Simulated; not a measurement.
**Charge state −1 of Al_B in BP (F-43m)**

Wanted: the geometry of Al_B at charge −1 in BP (F-43m), and the states that it brings. We take a cell of 54 host atoms with 1 B taken out and 1 Al put in.

Method: plane-wave PAW DFT, r2SCAN; relaxation and single points of a defect supercell at fixed charge in a uniform background.

## 1. Starting point

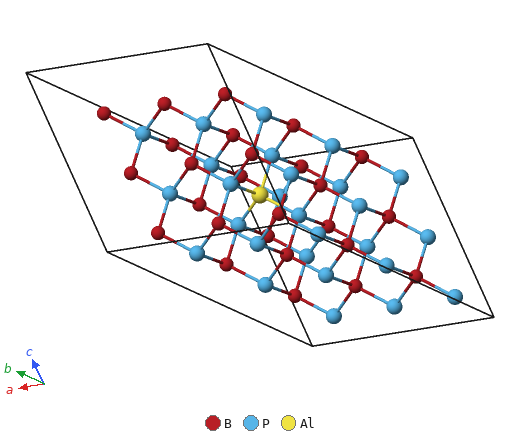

The cell as given, from a free direction (boron red, phosphorus blue, aluminium yellow).

The cell holds 54 atoms: 26 B, 27 P and 1 Al. Cell: a = 9.623 Å, b = 9.623 Å, c = 9.623 Å, α = 60.0°, β = 60.0°, γ = 60.0°. It derives from BP (space group F-43m). Nearest the centre at fractional (0.667, 0.333, 0.667): Al47 at 0.00 Å, P22 at 1.96 Å, P40 at 1.96 Å, P24 at 1.96 Å, P28 at 1.96 Å, B41 at 3.21 Å, B35 at 3.21 Å, B29 at 3.21 Å. The cell carries charge −1.

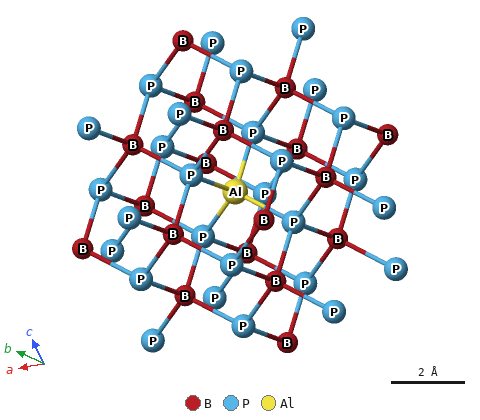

The atoms within 5 Å of the centre.

Known beforehand: the electronic dielectric constant, 9.31, and the static one, 9.42, computed on the host (DFPT, PBEsol, on the r2SCAN cell), and a cell off the functional's own equilibrium shifts the ionic part.

The cell's shortest repeat is 9.6 Å.

Spin is on, and the cell's moment is fixed at 1 μB.

## 2. Relaxation, r2SCAN

Random displacements of about 0.05 Å break the site symmetry at the start, so that the relaxation can reach a distorted minimum if there is one. Forces are taken on a 2×2×2 shifted mesh. The cell holds 1 electron more than the neutral one, with a uniform background that keeps it neutral on the whole. The electron count is odd, so at least one spin is unpaired; this run locks the moment at 1 μB.

The input, qm1_M1.relax/input.yaml:

```yaml
crystal:
  lattice:
    - [0.0, 6.80455623, 6.80455623]
    - [6.80455623, 0.0, 6.80455623]
    - [6.80455623, 6.80455623, 0.0]
  atoms:
    - { symbol: B, position: [0.0, 0.0, 0.0] }
    - { symbol: P, position: [0.25, 0.25, 0.25] }
    - { symbol: B, position: [0.0, 0.0, 0.33333333] }
    - { symbol: P, position: [0.25, 0.25, 0.58333333] }
    - { symbol: B, position: [0.0, 0.0, 0.66666667] }
    - { symbol: P, position: [0.25, 0.25, 0.91666667] }
    - { symbol: B, position: [0.0, 0.33333333, 0.0] }
    - { symbol: P, position: [0.25, 0.58333333, 0.25] }
    - { symbol: B, position: [0.0, 0.33333333, 0.33333333] }
    - { symbol: P, position: [0.25, 0.58333333, 0.58333333] }
    - { symbol: B, position: [0.0, 0.33333333, 0.66666667] }
    - { symbol: P, position: [0.25, 0.58333333, 0.91666667] }
    - { symbol: B, position: [0.0, 0.66666667, 0.0] }
    - { symbol: P, position: [0.25, 0.91666667, 0.25] }
    - { symbol: B, position: [0.0, 0.66666667, 0.33333333] }
    - { symbol: P, position: [0.25, 0.91666667, 0.58333333] }
    - { symbol: B, position: [0.0, 0.66666667, 0.66666667] }
    - { symbol: P, position: [0.25, 0.91666667, 0.91666667] }
    - { symbol: B, position: [0.33333333, 0.0, 0.0] }
    - { symbol: P, position: [0.58333333, 0.25, 0.25] }
    - { symbol: B, position: [0.33333333, 0.0, 0.33333333] }
    - { symbol: P, position: [0.58333333, 0.25, 0.58333333] }
    - { symbol: B, position: [0.33333333, 0.0, 0.66666667] }
    - { symbol: P, position: [0.58333333, 0.25, 0.91666667] }
    - { symbol: B, position: [0.33333333, 0.33333333, 0.0] }
    - { symbol: P, position: [0.58333333, 0.58333333, 0.25] }
    - { symbol: B, position: [0.33333333, 0.33333333, 0.33333333] }
    - { symbol: P, position: [0.58333333, 0.58333333, 0.58333333] }
    - { symbol: B, position: [0.33333333, 0.33333333, 0.66666667] }
    - { symbol: P, position: [0.58333333, 0.58333333, 0.91666667] }
    - { symbol: B, position: [0.33333333, 0.66666667, 0.0] }
    - { symbol: P, position: [0.58333333, 0.91666667, 0.25] }
    - { symbol: B, position: [0.33333333, 0.66666667, 0.33333333] }
    - { symbol: P, position: [0.58333333, 0.91666667, 0.58333333] }
    - { symbol: B, position: [0.33333333, 0.66666667, 0.66666667] }
    - { symbol: P, position: [0.58333333, 0.91666667, 0.91666667] }
    - { symbol: B, position: [0.66666667, 0.0, 0.0] }
    - { symbol: P, position: [0.91666667, 0.25, 0.25] }
    - { symbol: B, position: [0.66666667, 0.0, 0.33333333] }
    - { symbol: P, position: [0.91666667, 0.25, 0.58333333] }
    - { symbol: B, position: [0.66666667, 0.0, 0.66666667] }
    - { symbol: P, position: [0.91666667, 0.25, 0.91666667] }
    - { symbol: B, position: [0.66666667, 0.33333333, 0.0] }
    - { symbol: P, position: [0.91666667, 0.58333333, 0.25] }
    - { symbol: B, position: [0.66666667, 0.33333333, 0.33333333] }
    - { symbol: P, position: [0.91666667, 0.58333333, 0.58333333] }
    - { symbol: Al, position: [0.66666667, 0.33333333, 0.66666667] }
    - { symbol: P, position: [0.91666667, 0.58333333, 0.91666667] }
    - { symbol: B, position: [0.66666667, 0.66666667, 0.0] }
    - { symbol: P, position: [0.91666667, 0.91666667, 0.25] }
    - { symbol: B, position: [0.66666667, 0.66666667, 0.33333333] }
    - { symbol: P, position: [0.91666667, 0.91666667, 0.58333333] }
    - { symbol: B, position: [0.66666667, 0.66666667, 0.66666667] }
    - { symbol: P, position: [0.91666667, 0.91666667, 0.91666667] }
  host:
    repeats: [3, 3, 3]
    atoms:
      - { symbol: B, position: [0.0, 0.0, 0.0] }
      - { symbol: P, position: [0.75, 0.75, 0.75] }
total_charge: -1
basis:
  ecutwfc: 500
  xc_grid: 2
hamiltonian:
  xc: r2scan
  pseudopotentials: { kind: paw, paw: { folder: soft_1 } }
kpoints:
  mp_grid: { grid: [2, 2, 2], shift: [0.5, 0.5, 0.5] }
magnetization:
  spin_polarized: true
  initial_magnetization: 1
  spin_locking: { lock_magnetization: hard }
scf:
  occupations: { method: fixed }
  max_iter: 100
output:
  forces: true
  charged_corrections:
    epsilon: 9.31
    static_epsilon: 9.42
    defect_position: [0.666667, 0.333333, 0.666667]
relax:
  f_tol: 0.02
  max_steps: 80
  random_displacement: { amplitude: 0.05, seed: 567 }
checkpoint:
  write: "../qm1_M1.relax.run"
  compress: false
  write_wavefunctions: true
  write_every: 100000
```

Launch:

```bash
dft run input.yaml --threads 4 --pin off --max-ram 7536MiB --backend cpu --events-out ev --progress --plain --runs-dir out
```

Numbers of over 12 decimals in the logs are rounded to 6 here.

What it wrote:

```text
[... repeated set-up lines and file paths are left out, and long positions are rounded to six places ...]
Warning: This run holds its total moment fixed (magnetization.spin_locking.lock_magnetization: hard) and mixes its density by anderson or broyden (scf.mixing.algorithm, typed or taken by auto). [...]
Engine: dft, aarch64-unknown-linux-gnu
Pseudopotentials: kind: paw
Pseudopotential: B, paw, valence charge 3, recommended cutoff 500 eV (meta_gga), soft_1/B.paw
Pseudopotential: P, paw, valence charge 5, recommended cutoff 500 eV (meta_gga), soft_1/P.paw
Pseudopotential: Al, paw, valence charge 3, recommended cutoff 500 eV (meta_gga), soft_1/Al.paw
Functional definition: r2SCAN
  parameter k0 = 0.174
  parameter k1 = 0.065
  parameter a1 = 4.9479
  exchange = r2scan_x(k0 = k0, k1 = k1, a1 = a1)
  correlation = r2scan_c
Crystal: 54 atoms, lattice volume = 630.129 Å³
Basis set: ecut = 500 eV, 16049 PW (Γ), exchange–correlation on 144×144×144 points (8 copies of the dense FFT grid, shifted against one another)
Bands: 163, of which v1, the nominal top of the filled ones, is band 109 counted from 1 (108 counted from 0)
Symmetry: 1 space group operations
k-points: 4 of 8 (time reversal used)
Non-local potential: B, projectors of the file, l = 0: 2, l = 1: 2, l = 2: 1
Non-local potential: P, projectors of the file, l = 0: 2, l = 1: 2, l = 2: 1
Non-local potential: Al, projectors of the file, l = 0: 2, l = 1: 2, l = 2: 1
PAW form: soft (Blöchl's): semilocal exchange-correlation on the pseudo side does not see the compensation charge
PAW frozen core: B, regenerated for the run's functional (the file was generated under x = pbe(κ = 0.804, μ = 0.219515), c = pbe(β = 0.066725))
PAW frozen core: P, regenerated for the run's functional (the file was generated under x = pbe(κ = 0.804, μ = 0.219515), c = pbe(β = 0.066725))
PAW frozen core: Al, regenerated for the run's functional (the file was generated under x = pbe(κ = 0.804, μ = 0.219515), c = pbe(β = 0.066725))
PAW one-centre angular grid: B, 302 points (default); XC on 223 of its mesh's 2233 points in the sphere
PAW one-centre angular grid: P, 302 points (default); XC on 160 Gauss nodes
PAW one-centre angular grid: Al, 302 points (default); XC on 160 Gauss nodes
Initial density: superposition of atomic densities (chi_scale 0.1, normalization cell, long waves kept (reshape's long-wave potential 0.06 eV rms))
Starting moments: Σ|m| = 1 μB on 54 of 54 sites
Initial wavefunctions: pseudopotential atomic-orbital guess
Functional: x = r2scan, c = r2scan; τ floored in thin density (d = 2e-4 eV/Å³)
SCF iter   1: F=—  HF=-25126.123737 eV  |F-HF|=—  |Δ(HF+E_count)|=         —  Δρ=4.24e-2 (↑4.20e-2 ↓4.24e-2)  dr2=4.84e1  dr2_τ=1.40e0  dr2_m=3.08e-3  M=1.000 μB ∫|m|=1.000 μB  β_m=1.20  ethr=3.10e-3  ⟨swp⟩=6.8  Hψ=4704  notcnv=0  defer=412
preconditioner: auto → Resta (q_TF=auto, 2.284 Å⁻¹)  ε∞=4.5  [insulator: Δε(μ)=0.161 eV  Ē_g=11.659 eV  n_scr=136 (ndim 8)  ℏωp=21.8 eV  f_vac=0.000  ε∞_Penn≈4.5]
spin=Collinear: Resta preconditioning applied to the charge; magnetization (m = ρ↑ − ρ↓) channel mixes plain (no charge-response kernel on spin).
SCF iter   2: F=—  HF=-25119.989713 eV  |F-HF|=—  |Δ(HF+E_count)|=    6.13e0  Δρ=2.95e-2 (↑2.94e-2 ↓2.95e-2)  dr2=2.21e1  dr2_τ=4.85e-2  dr2_m=2.08e-4  M=1.000 μB ∫|m|=1.010 μB  β_m=1.20  ethr=3.10e-3  ⟨swp⟩=2.4  Hψ=2062  notcnv=0  defer=402  κ⁻¹=1.0e0(r=1)
SCF iter   3: F=—  HF=-25116.707616 eV  |F-HF|=—  |Δ(HF+E_count)|=    3.28e0  Δρ=1.02e-2 (↑1.02e-2 ↓1.02e-2)  dr2=2.40e0  dr2_τ=9.86e-3  dr2_m=2.42e-4  M=1.000 μB ∫|m|=1.027 μB  β_m=1.20  ethr=3.10e-3  ⟨swp⟩=3.8  Hψ=1919  notcnv=0  defer=406  κ⁻¹=6.2e-2(r=2)
SCF iter   4: F=—  HF=-25116.616768 eV  |F-HF|=—  |Δ(HF+E_count)|=   9.08e-2  Δρ=5.04e-3 (↑5.04e-3 ↓5.03e-3)  dr2=6.78e-1  dr2_τ=1.92e-3  dr2_m=7.67e-6  M=1.000 μB ∫|m|=1.018 μB  β_m=1.20  ethr=1.11e-3  ⟨swp⟩=3.0  Hψ=1600  notcnv=0  defer=418  κ⁻¹=7.0e-3(r=3)
SCF iter   5: F=—  HF=-25116.587144 eV  |F-HF|=—  |Δ(HF+E_count)|=   2.96e-2  Δρ=9.62e-4 (↑9.62e-4 ↓9.31e-4)  dr2=1.54e-2  dr2_τ=3.87e-4  dr2_m=3.91e-5  M=1.000 μB ∫|m|=1.014 μB  β_m=1.20  ethr=3.12e-4  ⟨swp⟩=3.2  Hψ=1817  notcnv=0  defer=420  κ⁻¹=1.2e-4(r=4)
SCF iter   6: F=—  HF=-25116.591299 eV  |F-HF|=—  |Δ(HF+E_count)|=   4.16e-3  Δρ=6.56e-4 (↑6.47e-4 ↓6.56e-4)  dr2=5.50e-3  dr2_τ=1.41e-4  dr2_m=3.31e-6  M=1.000 μB ∫|m|=1.019 μB  β_m=1.20  ethr=7.10e-6  ⟨swp⟩=3.9  Hψ=1597  notcnv=0  defer=420  κ⁻¹=6.2e-5(r=5)
SCF iter   7: F=—  HF=-25116.594008 eV  |F-HF|=—  |Δ(HF+E_count)|=   2.71e-3  Δρ=1.62e-4 (↑1.56e-4 ↓1.62e-4)  dr2=4.56e-4  dr2_τ=5.09e-6  dr2_m=5.19e-6  M=1.000 μB ∫|m|=1.019 μB  β_m=1.20  ethr=2.54e-6  ⟨swp⟩=3.0  Hψ=2188  notcnv=0  defer=420  κ⁻¹=5.3e-6(r=6)
SCF iter   8: F=—  HF=-25116.594153 eV  |F-HF|=—  |Δ(HF+E_count)|=   1.45e-4  Δρ=8.74e-5 (↑8.74e-5 ↓8.44e-5)  dr2=1.12e-4  dr2_τ=9.11e-7  dr2_m=4.20e-7  M=1.000 μB ∫|m|=1.017 μB  β_m=1.20  ethr=2.10e-7  ⟨swp⟩=2.0  Hψ=1516  notcnv=0  defer=420  κ⁻¹=3.2e-6(r=7)
SCF iter   9: F=—  HF=-25116.594212 eV  |F-HF|=—  |Δ(HF+E_count)|=   5.95e-5  Δρ=1.74e-5 (↑1.72e-5 ↓1.74e-5)  dr2=4.40e-6  dr2_τ=1.45e-7  dr2_m=4.06e-7  M=1.000 μB ∫|m|=1.017 μB  β_m=1.20  ethr=4.61e-9  ⟨swp⟩=3.4  Hψ=4575  notcnv=0  κ⁻¹=2.7e-7(r=8)
SCF iter  10: F=-25116.594211 eV  HF=-25116.594213 eV  |F-HF|=2.05e-6  |Δ(HF+E_count)|=   7.23e-7  Δρ=8.79e-6 (↑8.50e-6 ↓8.79e-6)  dr2=1.37e-6  dr2_τ=9.16e-8  dr2_m=1.79e-8  M=1.000 μB ∫|m|=1.017 μB  ethr=2.03e-9  ⟨swp⟩=4.1  Hψ=3356  notcnv=0
SCF 1 converged in 10 iterations: F = -25116.594211 eV  dr2 = 1.37e-6
  greatest PAW one-centre occupation: 0.782 electrons in one spin orbital (limit 2), on the P atom at site 39 (counted from 0), in its partial waves of l = 0
relax step   1: F+E_penalty+E_count = -25116.59421077 eV  Δ(F+E_penalty+E_count) = +0.000e0 eV  max|allowed force component| = 5.681e0 eV/Å  Δτ_max = 0.0000 Å  (10 SCF iters, dr2 threshold 1.00e-5 eV, accepted)
[... the SCF cycles and remarks between the steps are left out from here to the last step ...]
relax step   2: F+E_penalty+E_count = -25120.52755726 eV  Δ(F+E_penalty+E_count) = -3.933e0 eV  max|allowed force component| = 1.204e0 eV/Å  Δτ_max = 0.1974 Å  (8 SCF iters, dr2 threshold 1.00e-4 eV, accepted)
relax step   3: F+E_penalty+E_count = -25121.09374410 eV  Δ(F+E_penalty+E_count) = -5.662e-1 eV  max|allowed force component| = 1.064e-1 eV/Å  Δτ_max = 0.0736 Å  (6 SCF iters, dr2 threshold 9.06e-5 eV, accepted)
relax step   4: F+E_penalty+E_count = -25121.09537270 eV  Δ(F+E_penalty+E_count) = -1.629e-3 eV  max|allowed force component| = 8.672e-2 eV/Å  Δτ_max = 0.0091 Å  (8 SCF iters, dr2 threshold 7.08e-7 eV, accepted)
relax step   5: F+E_penalty+E_count = -25121.09719733 eV  Δ(F+E_penalty+E_count) = -1.825e-3 eV  max|allowed force component| = 1.367e-2 eV/Å  Δτ_max = 0.0077 Å  (6 SCF iters, dr2 threshold 4.70e-7 eV, accepted)
iter 1 solved again at ethr=2.96e-11 eV; its pass at ethr=3.10e-3 eV (dr2=6.43e-8 eV) is discarded
SCF iter   1: F=—  HF=-25121.097197 eV  |F-HF|=—  |Δ(HF+E_count)|=         —  Δρ=1.72e-6 (↑1.68e-6 ↓1.72e-6)  dr2=6.43e-8  dr2_τ=2.67e-10  dr2_m=4.41e-10  M=1.000 μB ∫|m|=1.012 μB  β_m=1.20  ethr=2.96e-11  ⟨swp⟩=1.0  Hψ=3072  notcnv=0  defer=411
SCF iter   2: F=-25121.097197 eV  HF=-25121.097197 eV  |F-HF|=7.10e-9  |Δ(HF+E_count)|=   3.67e-9  Δρ=1.26e-6 (↑1.26e-6 ↓1.26e-6)  dr2=3.44e-8  dr2_τ=1.36e-10  dr2_m=2.85e-11  M=1.000 μB ∫|m|=1.012 μB  ethr=2.96e-11  ⟨swp⟩=2.0  Hψ=2716  notcnv=0
SCF 6 converged in 2 iterations: F = -25121.097197 eV  dr2 = 3.44e-8
relax step   6: F+E_penalty+E_count = -25121.09719733 eV  Δ(F+E_penalty+E_count) = -8.567e-9 eV  max|allowed force component| = 1.367e-2 eV/Å  Δτ_max = 0.0000 Å  (2 SCF iters, accepted)
NSCF: frozen V_eff on 4 k-points
the band table was solved once a step of the walk had ended and its energy, with any forces and stress, was formed, with the checks that follow a solve (8068 applications of the Hamiltonian). They found nothing against the state; [...]
iter 1 solved again at ethr=1.58e-11 eV; its pass at ethr=3.10e-3 eV (dr2=3.42e-8 eV) is discarded
SCF iter   1: F=—  HF=-25121.097197 eV  |F-HF|=—  |Δ(HF+E_count)|=         —  Δρ=1.26e-6 (↑1.26e-6 ↓1.26e-6)  dr2=3.42e-8  dr2_τ=1.36e-10  dr2_m=2.81e-11  M=1.000 μB ∫|m|=1.012 μB  β_m=1.20  ethr=1.58e-11  ⟨swp⟩=1.0  Hψ=3640  notcnv=0
SCF iter   2: F=-25121.097197 eV  HF=-25121.097197 eV  |F-HF|=5.99e-9  |Δ(HF+E_count)|=   4.55e-9  Δρ=9.54e-7 (↑9.52e-7 ↓9.54e-7)  dr2=1.92e-8  dr2_τ=7.62e-11  dr2_m=2.56e-12  M=1.000 μB ∫|m|=1.012 μB  ethr=1.57e-11  ⟨swp⟩=2.8  Hψ=2215  notcnv=0
SCF 7 converged in 2 iterations: F = -25121.097197 eV  dr2 = 1.92e-8
NSCF: frozen V_eff on 4 k-points
the band table was solved once a step of the walk had ended and its energy, with any forces and stress, was formed, with the checks that follow a solve (4891 applications of the Hamiltonian). They found nothing against the state; [...]
SCF converged after 2 iterations
Stability not checked: this state was not tested for a lower state beside it, because the mixer in use, unlike msr1, does not test its closes by its own steps (another_mixer; see scf.mixing.algorithm and scf.lower_state_search)
Magnetization: 1.0000 μB (109.0000 up, 108.0000 down)
Absolute magnetization: 1.0129 μB (∫|ρ↑−ρ↓|, with the PAW one-centre terms)
Spin contamination: 0.0003 ħ² per cell (⟨S²⟩ above its minimum at these occupations)
Per-site moments (μB) at R_I (Å): [(0.00571211, 0.808392), (0.0048361, 0.793635), (0.00604299, 0.808834), [... 51 left out ...]
Free energy (F): -25121.097197 eV
Harris-Foulkes:  -25121.097197 eV  (|F-HF|=5.99e-9)
Internal energy: -25121.097197 eV  (E = F + TS)
E sigma→0 (E₀):  -25121.097197 eV
Fermi energy:    11.049214 (↑ 11.058118, ↓ 9.238036) eV
--- Per-component energies (eV) ---
  E_band       = 545.986214
  E_kinetic    = 3275.366028
  E_local      = -1646.041510  (includes V_loc(G=0)·N_el)
  E_nonlocal   = 1059.615607
  E_hartree    = 481.525744
  E_xc         = -2763.825250
  E_vxc        = -2960.633258  (∫ρ·V_xc dr)
  E_paw        = -17830.115793  (= ΣΔE_a)
  E_vpaw       = -279.415888  (= ΣTr[D̂ρ^β])
  E_aug_tail   = 0.000009  (compensation charges beyond the density's cutoff)
  E_vtau       = 134.043745  (kinetic-family band-sum trace: ∫τ·v_τ [+ j·A + Jᵃ·Aᵃ] dr)
  E_ewald      = -7694.629684
  E_core_change = -2.992347  (= ΣΔE_core)
  E_smearing   = -0.000000  (= −TS)
  E_closure    = 0.000000  (closes the sum)
  E_deformation_potential = -16.426192  (in the stress; not in F)
  Σ components = -25121.097197   (vs F -25121.097197, Δ=0.00e0)
--- Forces (eV/Å), atoms counted from 1 ---
  atom   1  B      0.00106861     0.00090365    -0.00097244
  atom   2  P     -0.00211701     0.00612760     0.00253636
  [... 19 atoms left out ...]
  atom  22  P      0.01371017     0.00518782     0.00811013
  [... 1 atom left out ...]
  atom  24  P      0.00213702     0.00069216     0.00675820
  atom  25  B     -0.00197850     0.00101841    -0.00071263
  [... 2 atoms left out ...]
  atom  28  P      0.00449807     0.00858064    -0.00145547
  atom  29  B     -0.00155061     0.00048131    -0.00109946
  [... 5 atoms left out ...]
  atom  35  B      0.00102794     0.00054701    -0.00179393
  [... 4 atoms left out ...]
  atom  40  P      0.00662365    -0.00604291     0.00271824
  atom  41  B      0.00044027     0.00640593    -0.00314123
  [... 3 atoms left out ...]
  atom  45  B     -0.00128852    -0.00170336     0.00210820
  [... 1 atom left out ...]
  atom  47  Al    -0.00803760    -0.00609036    -0.00720426
  [... 7 atoms left out ...]
  max |Σ_I F_I| component: 2.32e-3 eV/Å
--- Charged-cell corrections in eV (Makov–Payne, q = -1.000 e, ε = 9.420) ---
  F (periodic)     = -25121.097197  (uncorrected; the corrections below are reported, never added to it)
  E_corr1          = +0.257494  (monopole, q²α_M/2εL)
  F Makov-Payne    = -25120.839703  (F + E_corr1; no measured alignment; for a localised charge, not one spread in a band: unchecked)
  no potential alignment in this run, which stands beside a crystal: run the host's input off dft write-host-input, and read the two finished runs by dft place-levels (neither reads a slab, a wire or a sheet, whose cell leaves a vacuum)
--- Band table (eV; the first three rows and the last of 8) ---
  k-point 0 ↑: bands = ["-6.8996", "-5.8769", "-5.2534", "-5.2531", [... 155 left out ...] "15.7739", "15.7741", "15.8091", "16.8143"]
  k-point 1 ↑: bands = ["-6.5570", "-6.2091", "-5.8597", "-5.5689", [... 155 left out ...] "15.7816", "15.7965", "15.8545", "15.9055"]
  [... further k-points left out ...]
--- Relaxed structure (6 steps of the walk, 6 accepted, 0 SCFs on fresh bases) ---
  F+E_penalty+E_count = -25121.09719733 eV   max|allowed force component| = 1.367e-2 eV/Å
  atoms:
    - { symbol: B, position: [0.000577, -0.000163, -0.000213] }
    - { symbol: P, position: [0.249291, 0.250871, 0.248586] }
    [... 19 atoms left out ...]
    - { symbol: P, position: [0.574235, 0.240739, 0.573433] }
    [... 1 atom left out ...]
    - { symbol: P, position: [0.574131, 0.240738, 0.944226] }
    - { symbol: B, position: [0.329426, 0.333542, 0.003726] }
    [... 2 atoms left out ...]
    - { symbol: P, position: [0.574183, 0.611567, 0.573353] }
    - { symbol: B, position: [0.329563, 0.333485, 0.666155] }
    [... 5 atoms left out ...]
    - { symbol: B, position: [0.329486, 0.671031, 0.666175] }
    [... 4 atoms left out ...]
    - { symbol: P, position: [0.945002, 0.240696, 0.573441] }
    - { symbol: B, position: [0.666925, -0.003873, 0.666117] }
    [... 3 atoms left out ...]
    - { symbol: B, position: [0.666920, 0.333474, 0.328804] }
    [... 1 atom left out ...]
    - { symbol: Al, position: [0.667016, 0.333595, 0.666249] }
    [... 7 atoms left out ...]
```

It took 4.7 min on 4 threads of Arm Neoverse V2, shared host; peak memory 3.6 GiB.

[end of part 1 of 2]

[Logs are printed without paths, hosts, clocks, repeated set-up lines and the standing remarks that a program may print on its own settings, such as how far it seeks lower states.]

[Hosts, paths, dates, database ids (printed as entryN), source tags and the programs' standing remarks are cut or masked in the printed files.]

[A defect's name tells the site on which it was built; relaxed atoms can leave that site.]

[For some hosts the program warned that the k-mesh of the response run may be too coarse for force constants and the static dielectric constant; such warnings are not shown here.]
